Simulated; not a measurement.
**MgO (Fm-3m): Li_Mg, q = +1**

Aim: the structure, spin and electronic states of Li_Mg in MgO (Fm-3m) with charge +1. The model is a cell of 54 host atoms with 1 Mg taken out and 1 Li put in.

Calculated with an electronic-structure code; plane-wave PAW DFT, r2SCAN; relaxation and single points of a defect supercell at fixed charge in a uniform background.

## 1. The structure

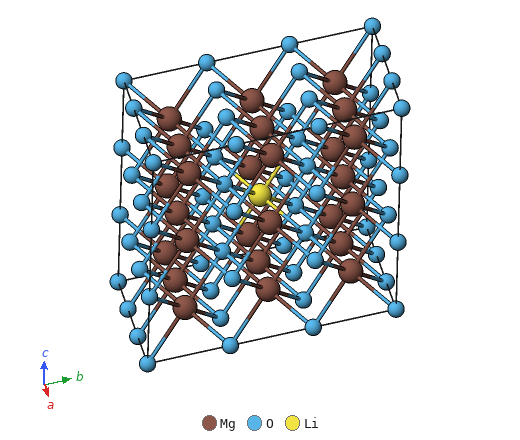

The starting structure, seen slightly off an axis (magnesium brown, oxygen blue, lithium yellow). Bonds to atoms that aren't drawn are left out. Some periodic images of atoms are drawn too.

The cell holds 54 atoms: 26 Mg, 27 O and 1 Li. Cell: a = 8.925 Å, b = 8.925 Å, c = 8.925 Å, α = 60.0°, β = 60.0°, γ = 60.0°. It derives from MgO (space group Fm-3m). Nearest the centre at fractional (0.667, 0.667, 0.333): Li51 at 0.00 Å, O28 at 2.10 Å, O44 at 2.10 Å, O32 at 2.10 Å, O34 at 2.10 Å, O46 at 2.10 Å, O50 at 2.10 Å, Mg9 at 2.98 Å. The cell carries charge +1.

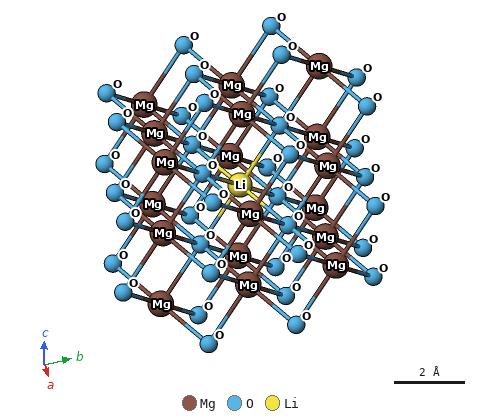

The atoms within 5 Å of the centre.

Known beforehand: the electronic dielectric constant, 3.24, and the static one, 10.37, from a response run on this crystal (DFPT, PBEsol) at that run's own cell.

The cell's shortest repeat is 8.9 Å.

The total moment is held at 2 μB.

## 2. Geometry, r2SCAN

Random displacements of about 0.05 Å break the site symmetry at the start, so that the relaxation can reach a distorted minimum if there is one. Forces are taken at one point at (¼, ¼, ¼). The cell holds 1 electron fewer than the neutral one, with a uniform background that keeps it neutral on the whole. The moment is locked at 2 μB to get this spin state; other moments, where tried, are runs of their own.

The input, qp1_M2.relax/input.yaml:

```yaml
crystal:
  lattice:
    - [0.0, 6.31124291, 6.31124291]
    - [6.31124291, 0.0, 6.31124291]
    - [6.31124291, 6.31124291, 0.0]
  atoms:
    - { symbol: Mg, position: [0.0, 0.0, 0.0] }
    - { symbol: O, position: [0.16666667, 0.16666667, 0.16666667] }
    - { symbol: Mg, position: [0.0, 0.0, 0.33333333] }
    - { symbol: O, position: [0.16666667, 0.16666667, 0.5] }
    - { symbol: Mg, position: [0.0, 0.0, 0.66666667] }
    - { symbol: O, position: [0.16666667, 0.16666667, 0.83333333] }
    - { symbol: Mg, position: [0.0, 0.33333333, 0.0] }
    - { symbol: O, position: [0.16666667, 0.5, 0.16666667] }
    - { symbol: Mg, position: [0.0, 0.33333333, 0.33333333] }
    - { symbol: O, position: [0.16666667, 0.5, 0.5] }
    - { symbol: Mg, position: [0.0, 0.33333333, 0.66666667] }
    - { symbol: O, position: [0.16666667, 0.5, 0.83333333] }
    - { symbol: Mg, position: [0.0, 0.66666667, 0.0] }
    - { symbol: O, position: [0.16666667, 0.83333333, 0.16666667] }
    - { symbol: Mg, position: [0.0, 0.66666667, 0.33333333] }
    - { symbol: O, position: [0.16666667, 0.83333333, 0.5] }
    - { symbol: Mg, position: [0.0, 0.66666667, 0.66666667] }
    - { symbol: O, position: [0.16666667, 0.83333333, 0.83333333] }
    - { symbol: Mg, position: [0.33333333, 0.0, 0.0] }
    - { symbol: O, position: [0.5, 0.16666667, 0.16666667] }
    - { symbol: Mg, position: [0.33333333, 0.0, 0.33333333] }
    - { symbol: O, position: [0.5, 0.16666667, 0.5] }
    - { symbol: Mg, position: [0.33333333, 0.0, 0.66666667] }
    - { symbol: O, position: [0.5, 0.16666667, 0.83333333] }
    - { symbol: Mg, position: [0.33333333, 0.33333333, 0.0] }
    - { symbol: O, position: [0.5, 0.5, 0.16666667] }
    - { symbol: Mg, position: [0.33333333, 0.33333333, 0.33333333] }
    - { symbol: O, position: [0.5, 0.5, 0.5] }
    - { symbol: Mg, position: [0.33333333, 0.33333333, 0.66666667] }
    - { symbol: O, position: [0.5, 0.5, 0.83333333] }
    - { symbol: Mg, position: [0.33333333, 0.66666667, 0.0] }
    - { symbol: O, position: [0.5, 0.83333333, 0.16666667] }
    - { symbol: Mg, position: [0.33333333, 0.66666667, 0.33333333] }
    - { symbol: O, position: [0.5, 0.83333333, 0.5] }
    - { symbol: Mg, position: [0.33333333, 0.66666667, 0.66666667] }
    - { symbol: O, position: [0.5, 0.83333333, 0.83333333] }
    - { symbol: Mg, position: [0.66666667, 0.0, 0.0] }
    - { symbol: O, position: [0.83333333, 0.16666667, 0.16666667] }
    - { symbol: Mg, position: [0.66666667, 0.0, 0.33333333] }
    - { symbol: O, position: [0.83333333, 0.16666667, 0.5] }
    - { symbol: Mg, position: [0.66666667, 0.0, 0.66666667] }
    - { symbol: O, position: [0.83333333, 0.16666667, 0.83333333] }
    - { symbol: Mg, position: [0.66666667, 0.33333333, 0.0] }
    - { symbol: O, position: [0.83333333, 0.5, 0.16666667] }
    - { symbol: Mg, position: [0.66666667, 0.33333333, 0.33333333] }
    - { symbol: O, position: [0.83333333, 0.5, 0.5] }
    - { symbol: Mg, position: [0.66666667, 0.33333333, 0.66666667] }
    - { symbol: O, position: [0.83333333, 0.5, 0.83333333] }
    - { symbol: Mg, position: [0.66666667, 0.66666667, 0.0] }
    - { symbol: O, position: [0.83333333, 0.83333333, 0.16666667] }
    - { symbol: Li, position: [0.66666667, 0.66666667, 0.33333333] }
    - { symbol: O, position: [0.83333333, 0.83333333, 0.5] }
    - { symbol: Mg, position: [0.66666667, 0.66666667, 0.66666667] }
    - { symbol: O, position: [0.83333333, 0.83333333, 0.83333333] }
  host:
    repeats: [3, 3, 3]
    atoms:
      - { symbol: Mg, position: [0.0, 0.0, 0.0] }
      - { symbol: O, position: [0.5, 0.5, 0.5] }
total_charge: 1
basis:
  ecutwfc: 500
  xc_grid: 2
hamiltonian:
  xc: r2scan
  pseudopotentials: { kind: paw, paw: { folder: soft_1 } }
kpoints:
  mp_grid: { grid: [1, 1, 1], shift: [0.25, 0.25, 0.25] }
magnetization:
  spin_polarized: true
  initial_magnetization: 2
  spin_locking: { lock_magnetization: hard }
scf:
  occupations: { method: fixed }
  max_iter: 100
output:
  forces: true
  charged_corrections:
    epsilon: 3.24
    static_epsilon: 10.37
    defect_position: [0.666667, 0.666667, 0.333333]
relax:
  f_tol: 0.02
  max_steps: 80
  random_displacement: { amplitude: 0.05, seed: 3694 }
checkpoint:
  write: "../qp1_M2.relax.run"
  compress: false
  write_wavefunctions: true
  write_every: 100000
```

On the command line:

```
$ dft run input.yaml --threads 4 --pin off --max-ram 7536MiB --backend cpu --events-out ev --progress --plain --runs-dir out
```

Numbers of over 12 decimals in the logs are rounded to 6 here.

The program printed:

```text
[... repeated set-up lines and file paths are left out, and long positions are rounded to six places ...]
Warning: This run holds its total moment fixed (magnetization.spin_locking.lock_magnetization: hard) and mixes its density by anderson or broyden (scf.mixing.algorithm, typed or taken by auto). [...]
Engine: dft, x86_64-unknown-linux-gnu
Pseudopotentials: kind: paw
Pseudopotential: Mg, paw, valence charge 10, recommended cutoff 500 eV (meta_gga), soft_1/Mg.paw
Pseudopotential: O, paw, valence charge 6, recommended cutoff 500 eV (meta_gga), soft_1/O.paw
Pseudopotential: Li, paw, valence charge 3, recommended cutoff 500 eV (meta_gga), soft_1/Li.paw
Functional definition: r2SCAN
  parameter k0 = 0.174
  parameter k1 = 0.065
  parameter a1 = 4.9479
  exchange = r2scan_x(k0 = k0, k1 = k1, a1 = a1)
  correlation = r2scan_c
Crystal: 54 atoms, lattice volume = 502.776 Å³
Basis set: ecut = 500 eV, 12675 PW (Γ), exchange–correlation on 144×144×144 points (8 copies of the dense FFT grid, shifted against one another)
Bands: 267, of which v1, the nominal top of the filled ones, is band 212 counted from 1 (211 counted from 0)
Symmetry: 1 space group operations
k-points: 1
Non-local potential: Mg, projectors of the file, l = 0: 3, l = 1: 2, l = 2: 1
Non-local potential: O, projectors of the file, l = 0: 2, l = 1: 2, l = 2: 1
Non-local potential: Li, projectors of the file, l = 0: 3, l = 1: 2, l = 2: 1
PAW form: soft (Blöchl's): semilocal exchange-correlation on the pseudo side does not see the compensation charge
PAW frozen core: Mg, regenerated for the run's functional (the file was generated under x = pbe(κ = 0.804, μ = 0.219515), c = pbe(β = 0.066725))
PAW frozen core: O, regenerated for the run's functional (the file was generated under x = pbe(κ = 0.804, μ = 0.219515), c = pbe(β = 0.066725))
PAW one-centre angular grid: Mg, 302 points (default); XC on 224 Gauss nodes
PAW one-centre angular grid: O, 302 points (default); XC on 160 Gauss nodes
PAW one-centre angular grid: Li, 302 points (default); XC on 295 of its mesh's 2161 points in the sphere
Initial density: superposition of atomic densities (chi_scale 0.1, normalization cell, long waves kept (reshape's long-wave potential 0.16 eV rms))
Starting moments: Σ|m| = 2 μB on 54 of 54 sites
Initial wavefunctions: pseudopotential atomic-orbital guess
Functional: x = r2scan, c = r2scan; τ floored in thin density (d = 2e-4 eV/Å³)
SCF iter   1: F=—  HF=-65724.932874 eV  |F-HF|=—  |Δ(HF+E_count)|=         —  Δρ=4.74e-2 (↑3.92e-2 ↓4.74e-2)  dr2=1.99e1  dr2_τ=4.42e-1  dr2_m=3.13e-1  M=2.000 μB ∫|m|=2.056 μB  β_m=1.20  ethr=3.10e-3  ⟨swp⟩=6.0  Hψ=1518  notcnv=0  defer=104
preconditioner: auto → Resta (q_TF=auto, 2.652 Å⁻¹)  ε∞=3.0  [insulator: Δε(μ)=0.163 eV  Ē_g=16.935 eV  n_scr=168 (ndim 8)  ℏωp=24.2 eV  f_vac=0.000  ε∞_Penn≈3.0]
spin=Collinear: Resta preconditioning applied to the charge; magnetization (m = ρ↑ − ρ↓) channel mixes plain (no charge-response kernel on spin).
SCF iter   2: F=—  HF=-65729.969219 eV  |F-HF|=—  |Δ(HF+E_count)|=    5.04e0  Δρ=3.03e-2 (↑3.03e-2 ↓2.92e-2)  dr2=9.96e0  dr2_τ=9.24e-2  dr2_m=5.61e-2  M=2.000 μB ∫|m|=2.246 μB  β_m=1.20  ethr=3.10e-3  ⟨swp⟩=3.0  Hψ=996  notcnv=0  defer=106  κ⁻¹=1.0e0(r=1)
SCF iter   3: F=—  HF=-65733.307440 eV  |F-HF|=—  |Δ(HF+E_count)|=    3.34e0  Δρ=1.51e-2 (↑1.36e-2 ↓1.51e-2)  dr2=2.61e0  dr2_τ=3.81e-2  dr2_m=4.52e-2  M=2.000 μB ∫|m|=2.297 μB  β_m=1.20  ethr=2.35e-3  ⟨swp⟩=2.5  Hψ=840  notcnv=0  defer=103  κ⁻¹=2.9e-1(r=2)
SCF iter   4: F=—  HF=-65735.060996 eV  |F-HF|=—  |Δ(HF+E_count)|=    1.75e0  Δρ=1.21e-2 (↑5.29e-3 ↓1.21e-2)  dr2=1.30e0  dr2_τ=3.11e-2  dr2_m=1.45e-1  M=2.000 μB ∫|m|=2.344 μB  β_m=1.20  ethr=6.17e-4  ⟨swp⟩=2.0  Hψ=811  notcnv=0  defer=106  κ⁻¹=1.2e-1(r=3)
SCF iter   5: F=—  HF=-65735.181895 eV  |F-HF|=—  |Δ(HF+E_count)|=   1.21e-1  Δρ=4.22e-3 (↑4.22e-3 ↓4.18e-3)  dr2=1.59e-1  dr2_τ=4.49e-3  dr2_m=6.54e-3  M=2.000 μB ∫|m|=2.297 μB  β_m=1.20  ethr=3.06e-4  ⟨swp⟩=2.0  Hψ=529  notcnv=0  defer=106  κ⁻¹=4.1e-2(r=4)
SCF iter   6: F=—  HF=-65735.288228 eV  |F-HF|=—  |Δ(HF+E_count)|=   1.06e-1  Δρ=3.30e-3 (↑2.64e-3 ↓3.30e-3)  dr2=9.33e-2  dr2_τ=1.67e-3  dr2_m=3.49e-3  M=2.000 μB ∫|m|=2.290 μB  β_m=1.20  ethr=3.75e-5  ⟨swp⟩=2.0  Hψ=656  notcnv=0  defer=106  κ⁻¹=5.3e-3(r=5)
SCF iter   7: F=—  HF=-65735.311826 eV  |F-HF|=—  |Δ(HF+E_count)|=   2.36e-2  Δρ=3.12e-3 (↑1.62e-3 ↓3.12e-3)  dr2=7.95e-2  dr2_τ=1.72e-3  dr2_m=8.88e-3  M=2.000 μB ∫|m|=2.292 μB  β_m=1.20  ethr=2.20e-5  ⟨swp⟩=2.5  Hψ=744  notcnv=0  defer=106  κ⁻¹=4.9e-3(r=6)
SCF iter   8: F=—  HF=-65735.318746 eV  |F-HF|=—  |Δ(HF+E_count)|=   6.92e-3  Δρ=8.95e-4 (↑7.49e-4 ↓8.95e-4)  dr2=7.63e-3  dr2_τ=1.51e-4  dr2_m=3.16e-4  M=2.000 μB ∫|m|=2.287 μB  β_m=1.20  ethr=1.88e-5  ⟨swp⟩=2.5  Hψ=654  notcnv=0  defer=106  κ⁻¹=1.2e-3(r=7)
SCF iter   9: F=—  HF=-65735.324086 eV  |F-HF|=—  |Δ(HF+E_count)|=   5.34e-3  Δρ=4.75e-4 (↑2.96e-4 ↓4.75e-4)  dr2=1.84e-3  dr2_τ=5.42e-5  dr2_m=1.95e-4  M=2.000 μB ∫|m|=2.288 μB  β_m=1.20  ethr=1.80e-6  ⟨swp⟩=2.5  Hψ=842  notcnv=0  defer=106  κ⁻¹=2.9e-4(r=8)
[...]
relax step   3: F+E_penalty+E_count = -65736.11996314 eV  Δ(F+E_penalty+E_count) = -3.118e-1 eV  max|allowed force component| = 5.487e-2 eV/Å  Δτ_max = 0.0584 Å  (11 SCF iters, dr2 threshold 2.59e-5 eV, accepted)
[...]
relax step   4: F+E_penalty+E_count = -65736.12191665 eV  Δ(F+E_penalty+E_count) = -1.954e-3 eV  max|allowed force component| = 1.975e-2 eV/Å  Δτ_max = 0.0112 Å  (12 SCF iters, accepted)
NSCF: frozen V_eff on 1 k-points
the band table was solved once a step of the walk had ended and its energy, with any forces and stress, was formed, with the checks that follow a solve (2241 applications of the Hamiltonian). They found nothing against the state; [...]
iter 1 solved again at ethr=3.14e-12 eV; its pass at ethr=3.10e-3 eV (dr2=1.33e-8 eV) is discarded
SCF iter   1: F=—  HF=-65736.121917 eV  |F-HF|=—  |Δ(HF+E_count)|=         —  Δρ=1.23e-6 (↑1.02e-6 ↓1.23e-6)  dr2=1.32e-8  dr2_τ=3.25e-10  dr2_m=3.66e-10  M=2.000 μB ∫|m|=2.291 μB  β_m=1.20  ethr=3.14e-12  ⟨swp⟩=1.0  Hψ=1490  notcnv=0
SCF iter   2: F=-65736.121917 eV  HF=-65736.121917 eV  |F-HF|=6.20e-9  |Δ(HF+E_count)|=   5.46e-9  Δρ=8.20e-7 (↑7.55e-7 ↓8.20e-7)  dr2=6.92e-9  dr2_τ=1.60e-10  dr2_m=1.75e-10  M=2.000 μB ∫|m|=2.291 μB  ethr=3.11e-12  ⟨swp⟩=2.0  Hψ=965  notcnv=0
SCF 5 converged in 2 iterations: F = -65736.121917 eV  dr2 = 6.92e-9
NSCF: frozen V_eff on 1 k-points
the band table was solved once a step of the walk had ended and its energy, with any forces and stress, was formed, with the checks that follow a solve (1561 applications of the Hamiltonian). They found nothing against the state; [...]
SCF converged after 2 iterations
Stability not checked: this state was not tested for a lower state beside it, because the mixer in use, unlike msr1, does not test its closes by its own steps (another_mixer; see scf.mixing.algorithm and scf.lower_state_search)
Magnetization: 2.0000 μB (213.0000 up, 211.0000 down)
Absolute magnetization: 2.2910 μB (∫|ρ↑−ρ↓|, with the PAW one-centre terms)
Spin contamination: 0.0028 ħ² per cell (⟨S²⟩ above its minimum at these occupations)
Per-site moments (μB) at R_I (Å): [(-0.00052257, 0.850086), (0.073664, 0.866913), (-0.000725449, 0.867191), [... 51 left out ...]
Free energy (F): -65736.121917 eV
Harris-Foulkes:  -65736.121917 eV  (|F-HF|=6.20e-9)
Internal energy: -65736.121917 eV  (E = F + TS)
E sigma→0 (E₀):  -65736.121917 eV
Fermi energy:    7.281647 (↑ 7.268965, ↓ 7.281647) eV
--- Per-component energies (eV) ---
  E_band       = -8293.798256
  E_kinetic    = 6525.261887
  E_local      = -44976.114352  (includes V_loc(G=0)·N_el)
  E_nonlocal   = 6445.031697
  E_hartree    = 15004.554132
  E_xc         = -2633.762040
  E_vxc        = -3794.994602  (∫ρ·V_xc dr)
  E_paw        = -12387.323438  (= ΣΔE_a)
  E_vpaw       = -2745.465166  (= ΣTr[D̂ρ^β])
  E_aug_tail   = 0.007956  (compensation charges beyond the density's cutoff)
  E_vtau       = 243.366288  (kinetic-family band-sum trace: ∫τ·v_τ [+ j·A + Jᵃ·Aᵃ] dr)
  E_ewald      = -33712.233940
  E_core_change = -1.543820  (= ΣΔE_core)
  E_smearing   = -0.000000  (= −TS)
  E_closure    = 0.000000  (closes the sum)
  E_deformation_potential = 18.180670  (in the stress; not in F)
  Σ components = -65736.121917   (vs F -65736.121917, Δ=0.00e0)
--- Forces (eV/Å), atoms counted from 1 ---
  atom   1  Mg    -0.00793230    -0.00799633     0.00155615
  atom   2  O      0.00043154    -0.00298170    -0.00285211
  [... 25 atoms left out ...]
  atom  28  O      0.00334316     0.01089725     0.00034387
  [... 3 atoms left out ...]
  atom  32  O      0.00047211     0.00245053     0.00912109
  [... 1 atom left out ...]
  atom  34  O      0.00520725    -0.00337047    -0.00548082
  atom  35  Mg     0.01283334    -0.00070598    -0.01445865
  [... 8 atoms left out ...]
  atom  44  O     -0.00073968     0.00135304     0.00486229
  [... 1 atom left out ...]
  atom  46  O     -0.00450220    -0.00110795    -0.00574691
  atom  47  Mg     0.00135463     0.01423076    -0.01308394
  [... 2 atoms left out ...]
  atom  50  O     -0.00554807    -0.00527261     0.00178155
  atom  51  Li     0.00736027    -0.00557849    -0.00296075
  [... 1 atom left out ...]
  atom  53  Mg     0.00210286    -0.00315414    -0.00339782
  [... 1 atom left out ...]
  max |Σ_I F_I| component: 1.41e-2 eV/Å
--- Charged-cell corrections in eV (Makov–Payne, q = +1.000 e, ε = 10.370) ---
  F (periodic)     = -65736.121917  (uncorrected; the corrections below are reported, never added to it)
  E_corr1          = +0.252188  (monopole, q²α_M/2εL)
  F Makov-Payne    = -65735.869729  (F + E_corr1; no measured alignment; for a localised charge, not one spread in a band: unchecked)
  no potential alignment in this run, which stands beside a crystal: run the host's input off dft write-host-input, and read the two finished runs by dft place-levels (neither reads a slab, a wire or a sheet, whose cell leaves a vacuum)
--- Band table (eV) ---
  k-point 0 ↑: bands = ["-67.4602", "-67.4600", "-67.4579", "-67.4576", [... 259 left out ...] "20.9589", "21.1974", "21.2381", "21.2383"]
  k-point 0 ↓: bands = ["-67.4609", "-67.4606", "-67.4585", "-67.4582", [... 259 left out ...] "21.0441", "21.2379", "21.2637", "21.3069"]
--- Relaxed structure (4 steps of the walk, 4 accepted, 0 SCFs on fresh bases) ---
  F+E_penalty+E_count = -65736.12191665 eV   max|allowed force component| = 1.975e-2 eV/Å
  atoms:
    - { symbol: Mg, position: [0.000218, 0.000117, 0.000468] }
    - { symbol: O, position: [0.166537, 0.166295, 0.167048] }
    [... 25 atoms left out ...]
    - { symbol: O, position: [0.495938, 0.495800, 0.503898] }
    [... 3 atoms left out ...]
    - { symbol: O, position: [0.495892, 0.836665, 0.163104] }
    [... 1 atom left out ...]
    - { symbol: O, position: [0.496189, 0.836846, 0.504079] }
    - { symbol: Mg, position: [0.336781, 0.666279, 0.663317] }
    [... 8 atoms left out ...]
    - { symbol: O, position: [0.836802, 0.495772, 0.163168] }
    [... 1 atom left out ...]
    - { symbol: O, position: [0.837048, 0.495989, 0.504085] }
    - { symbol: Mg, position: [0.666531, 0.336550, 0.663308] }
    [... 2 atoms left out ...]
    - { symbol: O, position: [0.836996, 0.836808, 0.163331] }
    - { symbol: Li, position: [0.667022, 0.665994, 0.333432] }
    [... 1 atom left out ...]
    - { symbol: Mg, position: [0.666630, 0.666429, 0.664049] }
    [... 1 atom left out ...]
```

Elapsed: 2.1 min, on 4 threads of Intel Xeon Platinum 8259CL at 2.50GHz (Skylake/Cascade Lake), shared host; peak memory 2.5 GiB; 8 min of CPU time.

The steps of the relaxation:

```csv
step,energy less that of the first step (eV),largest force component (eV/Å)
1,0.0000,0.8610
2,-0.4818,0.6438
3,-0.7935,0.0549
4,-0.7955,0.0197
```

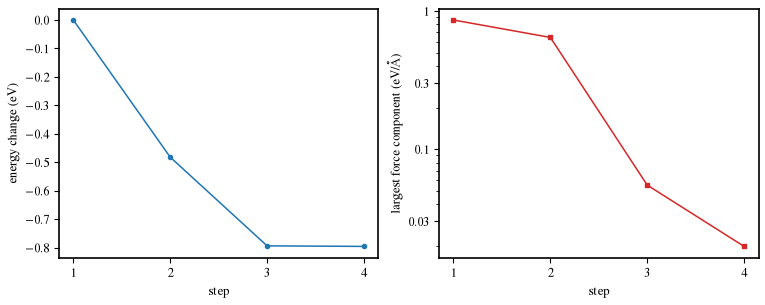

Energy and largest force along the relaxation.

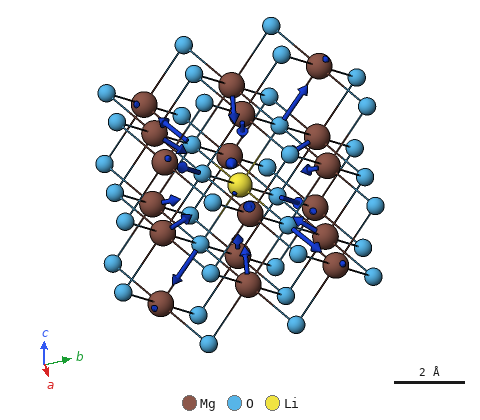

Displacements in the relaxation from the typed sites near the centre, exaggerated, the mean shift taken out; the longest in the cell stands for 0.05 Å.

The atoms that moved most (Å, from the sites as typed, ahead of the random displacement, the mean shift of all atoms taken out):

```csv
atom,dx,dy,dz,length
O32,-0.001,-0.049,-0.001,0.049
O28,-0.001,-0.002,-0.049,0.049
O46,0.001,0.049,0.002,0.049
O50,0.001,0.001,0.048,0.049
O34,0.048,0.001,0.002,0.048
O44,-0.048,-0.001,-0.001,0.048
Mg13,0.023,0.000,-0.023,0.033
Mg35,-0.023,0.000,0.023,0.032
```

The largest force component ends at 0.0197 eV/Å, within the tolerance of 0.02 eV/Å. The energy fell by 0.80 eV, counted from the randomly displaced start.

Neighbours of Li51 at the end:

```csv
atom,distance (Å)
O44,2.149
O46,2.150
O50,2.151
O28,2.154
O32,2.155
O34,2.155
Mg13,2.939
Mg9,2.940
Mg47,2.942
Mg37,2.944
Mg35,2.946
Mg21,2.947
Mg15,2.949
Mg45,2.950
Mg53,2.951
Mg49,2.951
```

(Part 1 of 2 ends here.)

[Logs are printed without paths, hosts, clocks, repeated set-up lines and the standing remarks that a program may print on its own settings, such as how far it seeks lower states.]

[Hosts, paths, dates, database ids (printed as entryN), source tags and the programs' standing remarks are cut or masked in the printed files.]

[A defect's name tells the site on which it was built; relaxed atoms can leave that site.]

[For some hosts the program warned that the k-mesh of the response run may be too coarse for force constants and the static dielectric constant; such warnings are not shown here.]
